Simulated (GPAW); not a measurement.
# Optical response of AlP, part 2 of 2

Aim: the dielectric function of AlP, and the optical constants that follow from it. The cell comes from an older database entry, whose edges can differ from later determinations, mostly by under a per cent.

GPAW 26.7.0; DFT, PBE, plane-wave PAW (GPAW data sets), scalar-relativistic, RPA, optical limit.

So far. Step 2 (Ground state): There is a gap, 1.57 eV on this mesh (points off the mesh can give less), so no carriers' term is needed.

The database entry behind the starting cell differs from later determinations by our own check (0.1 to 0.3 % short, probably kX units), so it need not match the best structure at ambient conditions.

**4. Dielectric function, RPA (continued)**

Values under the direct gap are tails of Lorentzian lines. Table of Im ε, E ∥ x by photon energy; read off at these points:

```
photon energy (eV)  Im ε, E ∥ x
               0.0            0
               2.0        0.319
               4.0         11.5
               4.5         20.6
               6.0         8.74
               8.0         3.41
              10.0         1.73
              12.0        0.824
              14.0        0.395
              16.0        0.329
              18.0        0.243
              20.0        0.138
              22.0        0.114
              24.0       0.0870
              26.0        0.102
              28.0       0.0745
              30.0       0.0379
              32.0       0.0248
              34.0       0.0165
              36.0       0.0139
```

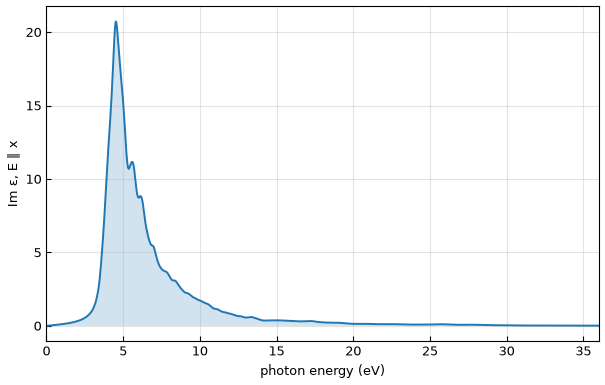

Im ε, E ∥ x against photon energy.

Re ε, E ∥ x against photon energy:

```
photon energy (eV)  Re ε, E ∥ x
                 0         7.50
                 2         8.78
                 4         16.1
                 6        -2.57
                 8        -2.50
                10        -1.57
                12       -0.914
                14       -0.389
                16       0.0131
                18        0.167
                20        0.330
                22        0.466
                24        0.553
                26        0.598
                28        0.643
                30        0.688
                32        0.734
                34        0.769
                36        0.799
```

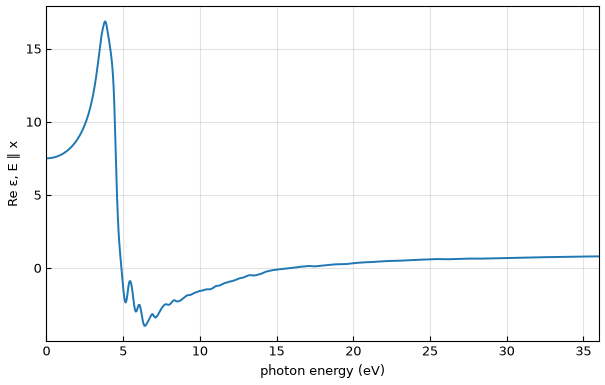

Re ε, E ∥ x, plotted against photon energy.

Refractive index n and extinction k against photon energy:

```
photon energy (eV)      n        k
               0.0   2.74        0
               2.5   3.13   0.0868
               5.0   2.64     2.88
               7.5   1.00     1.94
              10.0  0.620     1.40
              12.5  0.358    0.929
              15.0  0.376    0.500
              17.5  0.466    0.319
              20.0  0.587    0.118
              22.5  0.704   0.0832
              25.0  0.777   0.0580
              27.5  0.804   0.0483
              30.0  0.830   0.0228
              32.5  0.862   0.0128
              35.0  0.886  0.00794
```

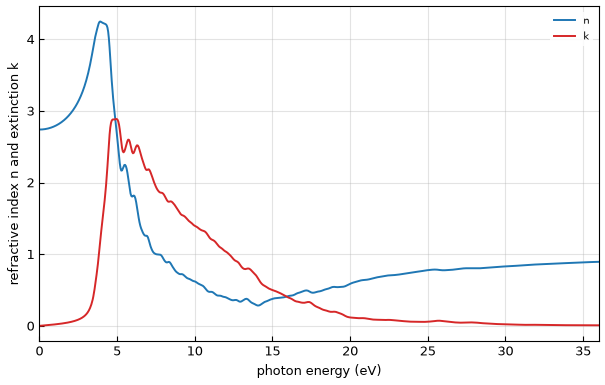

Refractive index n and extinction k, plotted against photon energy.

Table of reflectivity at normal incidence, E ∥ x by photon energy; read off at these points:

```
photon energy (eV)  reflectivity at normal incidence, E ∥ x (%)
               0.0                                         21.6
               2.0                                         24.5
               4.0                                         42.1
               5.0                                         51.0
               6.0                                         47.3
               6.4                                         51.8
               8.0                                         47.6
              10.0                                         45.8
              12.0                                         47.4
              14.0                                         46.0
              16.0                                         23.3
              18.0                                         14.8
              20.0                                         7.30
              22.0                                         3.66
              24.0                                         2.22
              26.0                                         1.72
              28.0                                         1.26
              30.0                                        0.883
              32.0                                        0.602
              34.0                                        0.434
              36.0                                        0.317
```

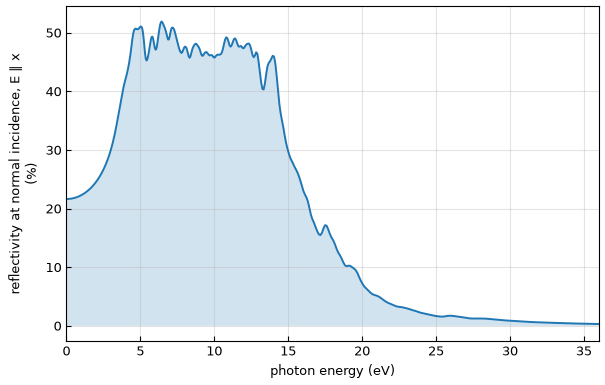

Reflectivity at normal incidence, E ∥ x, plotted against photon energy.

The Im ε, E ∥ x has structure finer than the step of the table below, so its rows give means over 2 eV, whole bins alone (the curve runs from 0 to 36 eV). Peaks (eV: height): without local fields 4.5: 26.5; with local fields 4.5: 20.7.

Values under the direct gap are tails of Lorentzian lines. Im ε, E ∥ x against photon energy; means over each step:

```
photon energy (eV)  without local fields  with local fields
                 2                 0.496              0.398
                 4                  13.7               10.8
                 6                  10.4               9.07
                 8                  3.42               3.48
                10                  1.40               1.74
                12                 0.602              0.829
                14                 0.337              0.449
                16                 0.230              0.334
                18                 0.131              0.255
                20                0.0789              0.155
                22                0.0600              0.117
                24                0.0414             0.0905
                26                0.0279             0.0937
                28                0.0246             0.0685
                30                0.0199             0.0371
                32                0.0169             0.0237
                34                0.0143             0.0170
```

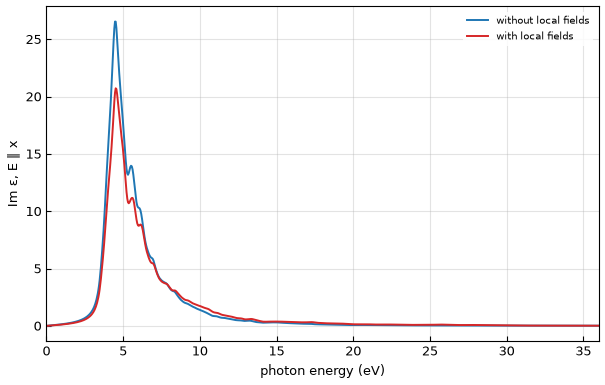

Im ε, E ∥ x, plotted against photon energy.

Optical constants at common wavelengths, from n + ik = √ε:

```
wavelength (nm)     n      k  R (%)     1/α
           1550  2.77  0.016   22.0  7.7 µm
           1064  2.81  0.025   22.5  3.4 µm
            633  2.95  0.052   24.4  971 nm
            532  3.07  0.073   25.8  578 nm
            450  3.26  0.115   28.1  311 nm
            365  3.80  0.340   34.4   85 nm
            193  1.47  2.470   51.9  6.2 nm
```

Below the direct gap, k and the depth come from the tails of the Lorentzian lines, not from transitions.

Rows near the edge hang on the gap, which this functional as a rule makes too small, and phonon-assisted absorption is left out.

**5. Summary of results**

| Item | Value |
| --- | --- |
| electronic dielectric constant ε∞, mean over x, y and z (by symmetry where fewer were run) (RPA) | 7.50 |
| main peak of Im epsilon, first axis | 4.53 eV |
| centre of weight of the strongest loss peak in the window, first axis | 16.7 eV |

What this shows: At this level (PBE, RPA) AlP has ε∞ = 7.50 and n = 2.77 at 1550 nm, and Im ε peaks at 4.5 eV. On the mesh the gap is 1.60 eV and the least direct gap 3.34 eV, so on this mesh the band edges lie at different points. Local fields change the static value along x from 8.63 to 7.50 (-13 %). Excitons and phonon-assisted transitions are missing; PBE gaps are as a rule too small, which pulls the onset down and ε∞ up. The sum runs over mesh points, so small or evenly spaced maxima can still be ripples of the mesh.

Measured cost of the runs behind these results (GPAW, PBE, AlP, 2 atoms, cutoff 500 eV), all on 1 thread of Arm Neoverse V1, shared host:

| run | k-mesh | local-field cutoff | wall time |
| --- | --- | --- | --- |
| SCF | 8×8×8 | – | 4.5 s |
| states at fixed density | 15×15×15 | – | 1.9 min |
| dielectric function | 15×15×15 | 60 eV | 8.7 s |

Each time is that of one step. Some steps read the files of earlier runs, which need not all be listed here.

[Machine, clock and banner lines and Python warnings are left out of the logs.]

[Logs are printed without paths, hosts, clocks, repeated set-up lines and the standing remarks that a program may print on its own settings, such as how far it seeks lower states.]

[Hosts, paths, dates, database ids (printed as entryN), source tags and the programs' standing remarks are cut or masked in the printed files.]
